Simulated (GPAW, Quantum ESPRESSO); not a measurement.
# O K-edge XANES of RbHO (Cmc2_1), part 5 of 6

Aim: the O K edge of RbHO (Cmc2_1) by two routes, a Lanczos recursion (XSpectra) and a sum over empty bands (GPAW), to see which features are robust.

Quantum ESPRESSO 7.5 and GPAW 26.7.0; core-hole supercells, plane-wave PAW LDA.

So far. Step 12 (The field without a hole (GPAW)): The mesh shows a gap of 3.41 eV, so the hole is first treated in a charged cell, without the excited electron. Step 13 (Spectrum without a core hole, O atom 3 (GPAW)): Main maxima below 24 eV (height): 2.6 eV (1.13), 5.7 eV (1.89), 8.2 eV (1.62) and 16.0 eV (0.83). 

### Step 15. Spectrum with FCH, O atom 3 (GPAW)

Level of this step: X-ray absorption from dipole matrix elements to empty bands, plane-wave PAW LDA (GPAW).

The holes are 5.8 Å apart. The excited electron is left out and a uniform background balances the charge. After the field has converged, empty bands are computed with the density fixed and the dipole matrix elements are summed.

xas.py

```python
import numpy as np
from ase import Atoms
from ase.parallel import parprint, paropen
from gpaw import GPAW, PW, FermiDirac, Mixer, MixerDif, setup_paths
from gpaw.test import gen
setup_paths.insert(0, '.')
gen('O', name='fch1s', xcname='LDA', corehole=(1, 0, 1), write_xml=True)
from gpaw.mpi import world
world.barrier()

atoms = Atoms('Rb4O4H4',
    cell=[[2.0588963, -5.39404481, 0],
     [4.1177926, 0, 4.20268733],
     [-4.1177926, 0, 4.20268733]],
    scaled_positions=[[0.72357984, 0.69963499, 0.06142491],
     [0.72357984, 0.19963499, 0.56142491],
     [0.27642016, 0.31142491, 0.94963499],
     [0.27642016, 0.81142491, 0.44963499],
     [0.1964182, 0.81966538, 0.91787447],
     [0.1964182, 0.31966538, 0.41787448],
     [0.8035818, 0.16787447, 0.06966538],
     [0.8035818, 0.66787447, 0.56966538],
     [0.0644967, 0.93227196, 0.9645203],
     [0.0644967, 0.43227196, 0.46452031],
     [0.9355033, 0.2145203, 0.18227196],
     [0.9355033, 0.7145203, 0.68227196]],
    pbc=True)
atoms.calc = calc = GPAW(legacy_gpaw=True, mode=PW(500), xc='LDA', setups={4: 'fch1s'},
    kpts={'size': (4, 3, 3), 'gamma': True}, occupations=FermiDirac(0.02),
    charge=0, mixer=Mixer(0.1, 5, 50), maxiter=150,
    convergence={'density': 0.0001}, txt='scf.txt')
energy = atoms.get_potential_energy() + calc.get_reference_energy()
ef = calc.get_fermi_level()
out = dict(energy=energy, fermi=ef, forces=atoms.get_forces().tolist())
parprint(f'all-electron energy {energy:.4f} eV, Fermi level {ef:.4f} eV')
ev = np.array([[calc.get_eigenvalues(k, s) for k in range(len(calc.get_ibz_k_points()))] for s in range(calc.get_number_of_spins())])
out['homo'], out['lumo'], out['counts'] = ev[ev < ef].max(), ev[ev > ef].min(), sorted(set((ev < ef).sum((0, 2)).tolist()))
out['filled'] = (ev[:, 0] < ef).sum(1).tolist()

from ase.units import Ha
from gpaw.xas import dipole_matrix_elements
nb = int(calc.get_number_of_electrons() / 2) + 114
top, nb = nb, nb + 8 + nb // 12
nscf = calc.fixed_density(kpts={'size': (4, 4, 4), 'gamma': True}, nbands=nb,
    convergence={'bands': top, 'eigenstates': 1e-5}, maxiter=60, txt='nscf.txt')
cell = atoms.cell.array
ops = [cell.T @ U.T @ np.linalg.inv(cell.T) for U in nscf.wfs.kd.symmetry.op_scc]
filled = [32]  # bands filled in the ground state, by spin
E = np.arange(-6, 34, 0.1)
fwhm = np.interp(E, [4, 25], [0.9, 3.5])
Y, X, zero, highest = 0, 0, 1e9, 1e9
for spin in range(nscf.get_number_of_spins()):
    wfs = nscf.wfs
    A = dipole_matrix_elements(wfs.setups[4])
    eps = np.zeros((wfs.kd.nibzkpts, nb))
    d = np.zeros((3, A.shape[1], wfs.kd.nibzkpts, nb), complex)
    for kpt in wfs.kpt_u:
        if kpt.s == spin and 4 in kpt.P_ani:
            eps[kpt.k] = kpt.eps_n * Ha
            d[:, :, kpt.k] = (kpt.weight * wfs.nspins / 2) ** 0.5 * np.inner(A, kpt.P_ani[4])
    world.sum(eps)
    world.sum(d)
    T = np.einsum('amkn,bmkn->abkn', d, d.conj()).real
    T = sum(np.einsum('ai,ijkn,bj->abkn', R, T, R) for R in ops) / len(ops)
    empty = np.ones_like(eps, bool) & (np.arange(nb) >= filled[spin])
    zero, highest = min(zero, eps[empty].min()), min(highest, eps[:, top - 1].min())
    lines = [(eps, T, empty)] if spin == 0 else lines + [(eps, T, empty)]
for eps, T, empty in lines:
    f = np.einsum('aakn->akn', T).reshape(3, -1)
    x = eps.ravel() - zero
    w = np.interp(x, E, fwhm) / 2.35482
    g = np.exp(-0.5 * ((E[:, None] - x) / w) ** 2) / (w * (2 * np.pi) ** 0.5)
    Y = Y + (f * empty.ravel()) @ g.T
    X = X + (f * ~empty.ravel()) @ g.T
out.update(E=E.round(2).tolist(), xas=Y.tolist(), xes=X.tolist(), zero=zero, valid=highest - zero, nk=len(eps), nb=nb)
for i in range(0, len(E), 10):
    parprint(f'{E[i]:7.2f}', *(f'{v:10.3e}' for v in Y[:, i]))
import json
with paropen('out.json', 'w') as f:
    json.dump(out, f)
```

Launch:

```console
$ OMP_NUM_THREADS=1 mpirun -n 4 gpaw python xas.py
```

Numbers of over 12 decimals in the logs are rounded to 6 here.

Log:

```text
Input parameters:
  convergence: {density: 0.0001}
  kpts: {gamma: True,
         size: (4, 3, 3)}
  maxiter: 150
  mixer: {backend: pulay,
          beta: 0.1,
          method: separate,
          nmaxold: 5,
          weight: 50}
  mode: {ecut: 500.0,
         name: pw}
  occupations: {fixmagmom: False,
                name: fermi-dirac,
                width: 0.02}
  setups: {4: fch1s}

Initialize ...

[... PAW data sets ...]

Reference energy: -331636.508223  # eV

Spin-paired calculation

[... convergence settings ...]
Symmetries present (total): 1
  [... symmetry matrices ...]

36 k-points: 4 x 3 x 3 Monkhorst-Pack grid + [1/8,0.000000,0.000000]
19 k-points in the irreducible part of the Brillouin zone
       k-points in crystal coordinates                weights
   0:     0.00000000    0.00000000    0.00000000          1/36
   1:     0.00000000    0.00000000    0.33333333          2/36
   2:     0.00000000    0.33333333   -0.33333333          2/36
   3:     0.00000000    0.33333333    0.00000000          2/36
   4:     0.00000000    0.33333333    0.33333333          2/36
   5:     0.25000000   -0.33333333   -0.33333333          2/36
   6:     0.25000000   -0.33333333    0.00000000          2/36
   7:     0.25000000   -0.33333333    0.33333333          2/36
   8:     0.25000000    0.00000000   -0.33333333          2/36
   9:     0.25000000    0.00000000    0.00000000          2/36
          ...
  18:     0.50000000    0.33333333    0.33333333          2/36

Wave functions: Plane wave expansion
  Cutoff energy: 500.000 eV
  Number of coefficients (min, max): 4720, 4765
  Pulay-stress correction: 0.000000 eV/Ang^3 (de/decut=0.000000)
  Using FFTW library
  Wavefunction extrapolation:
    Improved wavefunction reuse through dual PAW basis

Occupation numbers: Fermi-Dirac:
  width: 0.0200  # eV

Eigensolver
   Davidson(niter=2)

Densities:
  Coarse grid: 30*32*32 grid
  Fine grid: 60*64*64 grid
  Total Charge: 1.000000

Density mixing:
  Method: separate
  Backend: pulay
  Linear mixing parameter: 0.1
  old densities: 5
  Width of damping distribution: 1.1
  Damping of long wavelength oscillations: 50

[... Hamiltonian set-up ...]
Number of atoms: 12
Number of atomic orbitals: 40
Number of bands in calculation: 40
Number of valence electrons: 64
Bands to converge: occupied

... initialized

Initializing position-dependent things.

Density initialized from atomic densities
Creating initial wave functions:
  40 bands from LCAO basis set

               H
              O

         Rb        Rb
               H
                 HO
              O
             Rb        Rb

                 HO

Atomic positions and initial magnetic moments

Positions:
   0 Rb     4.117793   -3.903022    3.198497    ( 0.0000,  0.0000,  0.0000)
   1 Rb    -0.000000   -3.903022    3.198497    ( 0.0000,  0.0000,  0.0000)
   2 Rb    -2.058896   -1.491023    5.299840    ( 0.0000,  0.0000,  0.0000)
   3 Rb     2.058896   -1.491023    5.299840    ( 0.0000,  0.0000,  0.0000)
   4 O      0.000000   -1.059489    7.302337    ( 0.0000,  0.0000,  0.0000)
   5 O      0.000000   -1.059489    3.099649    ( 0.0000,  0.0000,  0.0000)
   6 O      2.058896   -4.334556    0.998306    ( 0.0000,  0.0000,  0.0000)
   7 O      2.058896   -4.334556    5.200993    ( 0.0000,  0.0000,  0.0000)
   8 H      0.000000   -0.347898    7.971625    ( 0.0000,  0.0000,  0.0000)
   9 H      0.000000   -0.347898    3.768938    ( 0.0000,  0.0000,  0.0000)
  10 H      2.058896   -5.046147    1.667594    ( 0.0000,  0.0000,  0.0000)
  11 H      2.058896   -5.046147    5.870281    ( 0.0000,  0.0000,  0.0000)

Unit cell:
           periodic     x           y           z      points  spacing
  1. axis:    yes    2.058896   -5.394045    0.000000    30     0.1798
  2. axis:    yes    4.117793    0.000000    4.202687    32     0.1774
  3. axis:    yes   -4.117793    0.000000    4.202687    32     0.1774

  Lengths:   5.773627   5.883774   5.883774
  Angles:   88.830851 104.452131  75.547869

Effective grid spacing dv^(1/3) = 0.1825

iter:   1   -91.472100
iter:   2   -85.828649   -1.19  -0.98
iter:   3   -78.448593   -0.81  -1.06
iter:   4   -77.810534   -1.92  -1.29
iter:   5   -77.456253   -1.64  -1.44
iter:   6   -77.388062   -1.91  -1.83
iter:   7   -77.354101   -2.98  -2.04
iter:   8   -77.347174   -3.70  -2.26
iter:   9   -77.341580c  -3.30  -2.38
iter:  10   -77.341378c  -4.85  -2.95
iter:  11   -77.341320c  -4.66  -3.04
iter:  12   -77.341210c  -5.45  -3.13
iter:  13   -77.341156c  -5.19  -3.26
iter:  14   -77.341127c  -5.94  -3.55
iter:  15   -77.341113c  -6.03  -3.65
iter:  16   -77.341111c  -7.17  -4.14c
iter:  17   -77.341112c  -6.54  -4.27c
iter:  18   -77.341109c  -6.87  -4.36c
iter:  19   -77.341109c  -8.50c -4.81c

Converged after 19 iterations.

Dipole moment: (1.303423, 0.744693, 1.518585) |e|*Ang

Energy contributions relative to reference atoms: (reference = -331636.508223)

Kinetic:        +36.913362
Potential:      -52.457193
External:        +0.000000
XC:             -61.852222
Entropy (-ST):   -0.000000
Local:           +0.054943
SIC:             +0.000000
--------------------------
Free energy:    -77.341109
Extrapolated:   -77.341109

Showing only first 2 kpts
 Kpt  Band  Eigenvalues  Occupancy
  0    30      2.07798    2.00000
  0    31      2.19995    2.00000
  0    32      5.04390    0.00000
  0    33      7.15970    0.00000

  1    30      1.92633    2.00000
  1    31      2.13994    2.00000
  1    32      5.96455    0.00000
[...]
Fermi level: 3.12790

Gap: 2.844 eV
Transition (v -> c):
  (s=0, k=0, n=31, [0.00, 0.00, 0.00]) -> (s=0, k=0, n=32, [0.00, 0.00, 0.00])
No difference between direct/indirect transitions

Forces in eV/Ang:
  0 Rb   -0.25272   -0.13674    0.03816
  1 Rb    0.21962    0.27013    0.01932
  2 Rb    0.00974   -0.12117    0.00935
  3 Rb   -0.00476   -0.14513    0.05452
  4 O    -0.02288   -0.32987   -0.11621
  5 O     0.05755   -0.55578   -0.70589
  6 O     0.00294   -0.29245   -1.71167
  7 O    -0.02064    0.10049   -0.06961
  8 H     0.03064    1.20339    1.14332
  9 H    -0.02211    0.64259    0.55579
 10 H    -0.03729   -0.68977    0.86942
 11 H     0.03976    0.05106   -0.09474
Scalar-relativistic atomic LDA calculation for O (Oxygen, Z=8)
Core hole in 1s state (1s occupation: 1.0)
300 radial gridpoints.
|------------------------------------------------|
|------------------------------------------------|
[... the atom generator's iteration count ...]

Energy contributions:
-------------------------
Kinetic:      +54.046737
XC:            -5.876031
Potential:   -102.458324
-------------------------
Total:        -54.287618

state      eigenvalue         ekin         rmax
-----------------------------------------------
1s^1.0 :   -21.731873    30.611423        0.127
2s^2.0 :    -1.594915     4.066245        0.801
2p^4.0 :    -1.067100     3.825706        0.682
-----------------------------------------------
(units: Bohr and Hartree)

Generating PAW setup
Kinetic energy of the core from tauc = 30.636371
Cutoffs:
rc(s)=1.300
rc(p)=1.130
rc(d)=1.170
rc(vbar)=1.300
rc(comp)=1.260
rc(nct)=1.300

Kinetic energy of the core states: 30.611423
Charge: 1.0
Core electrons: 1.0
Valence electrons: 6.0
Pseudo-core charge: 0.000198
Shape function alpha=6.299
Pseudo-electron charge 5.280306
state    eigenvalue         norm
--------------------------------
2s(2) :    -1.594915     1.065643
*s    :    -0.594915
2p(4) :    -1.067100     0.787205
*p    :    -0.067100
*d    :     0.000000
--------------------------------

Diagonalizing with gridspacing h=0.050

state   all-electron     PAW
-------------------------------
2s:      -1.594915    -1.596334
2p:      -1.067100    -1.073375
*d:                   -0.060686
*f:                   -0.013559
-------------------------------
all-electron energy -331713.8493 eV, Fermi level 3.1279 eV
[...]
31.00  4.581e-05  5.199e-05  4.257e-05
  32.00  4.397e-05  4.871e-05  4.144e-05
  33.00  4.384e-05  4.561e-05  4.102e-05
```

The O K spectrum, O atom 3, full core hole (charged cell) (energy from the lowest empty level; intensity scaled to a mean of 1 over the first 20 eV; polarised curves are means over the symmetry-equivalent atoms):

| E (eV) | isotropic | ε ∥ x | ε ∥ y | ε ∥ z |
| --- | --- | --- | --- | --- |
| -2.0 | 0.00 | 0.00 | 0.00 | 0.00 |
| -0.5 | 0.00 | 0.00 | 0.00 | 0.00 |
| 1.0 | 0.25 | 0.12 | 0.29 | 0.33 |
| 2.5 | 2.32 | 1.57 | 3.31 | 2.09 |
| 4.0 | 1.74 | 1.55 | 1.34 | 2.32 |
| 5.5 | 2.08 | 1.57 | 2.28 | 2.39 |
| 7.0 | 1.28 | 0.60 | 1.40 | 1.84 |
| 8.5 | 1.05 | 0.78 | 1.38 | 0.99 |
| 10.0 | 0.60 | 0.44 | 0.89 | 0.48 |
| 11.5 | 0.58 | 0.61 | 0.67 | 0.46 |
| 13.0 | 0.64 | 0.56 | 0.76 | 0.61 |
| 14.5 | 0.68 | 0.80 | 0.53 | 0.70 |
| 16.0 | 0.80 | 1.18 | 0.57 | 0.66 |
| 17.5 | 0.73 | 0.97 | 0.66 | 0.57 |
| 19.0 | 0.78 | 0.86 | 0.80 | 0.68 |
| 20.5 | 0.92 | 0.79 | 0.98 | 0.98 |
| 22.0 | 1.00 | 0.76 | 1.02 | 1.21 |
| 23.5 | 0.96 | 0.75 | 0.96 | 1.19 |
| 25.0 | 0.90 | 0.74 | 0.92 | 1.05 |
| 26.5 | 0.90 | 0.80 | 0.96 | 0.94 |
| 28.0 | 0.88 | 0.85 | 0.94 | 0.84 |
| 29.5 | 0.80 | 0.79 | 0.87 | 0.73 |
| 31.0 | 0.72 | 0.70 | 0.80 | 0.65 |

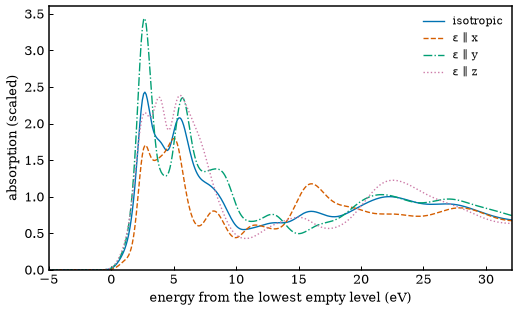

The O K edge, O atom 3, full core hole (charged cell): main maxima at 2.7, 5.5 and 22.3 eV.

Main maxima below 24 eV (height): 2.7 eV (2.43), 5.5 eV (2.08), 16.0 eV (0.80) and 22.3 eV (1.00). 

The hole costs E(hole) − E(ground) = 529.81 eV, and the lowest empty level of the hole cell on the spectrum's mesh lies at 5.04 eV, which puts the zero at 534.85 eV. With the free-atom term of -8.83 eV for this edge, the photon energy is 526.02 eV.

[end of part 5 of 6]

[Banner, clock and machine lines of the logs are left out without a mark of their own.]

[Logs are printed without paths, hosts, clocks, repeated set-up lines and the standing remarks that a program may print on its own settings, such as how far it seeks lower states.]

[Hosts, paths, dates, database ids (printed as entryN), source tags and the programs' standing remarks are cut or masked in the printed files.]

[Lists of maxima count a maximum above −3 eV only where it reaches 4 % of the highest in the window and stands out from its surroundings by 2 % of it (1.5 % where it reaches 55 %); shoulders and weaker maxima are passed over, and of the rest the first, up to two pre-edge ones and the few strongest are named.]
